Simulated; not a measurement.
# NaGdSe₂: crystal structure

NaGdSe₂ (space group R3̄m, No. 166), with a = 4.134 Å and c = 20.376 Å. Cell and atoms were relaxed with PBE with D3(BJ) dispersion.

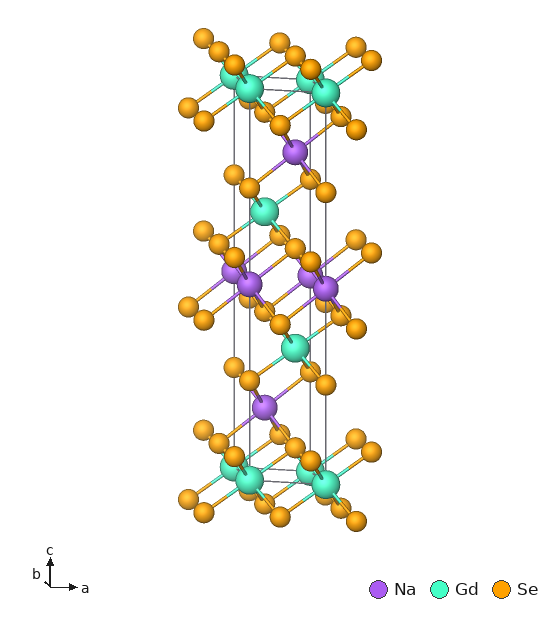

The frame is the conventional cell. Atoms beyond the cell are drawn where they complete the neighbours of those inside.

Around each Na lie six Se, at the corners of an octahedron, 2.98 Å away. Around each Gd lie six Se, at the corners of an octahedron, 2.88 Å away. The NaSe₆ octahedra share edges with one another. The GdSe₆ octahedra share edges with one another. Each Se is bound to three Gd and three Na. Taken together, the bonds run through the whole crystal in three dimensions.

The conventional cell holds 3 formula units in 301.5 Å³, which makes a density of 5.59 g/cm³. The run says nothing on whether this crystal structure is the stable one.

Cost of the run (cell relaxation, PBE+D3(BJ), spin-polarised, NaGdSe2, 4 atoms, k-mesh 6×6×6, cutoff 420 eV): 21 s of wall time on 4 threads of Arm Neoverse V2, shared host.
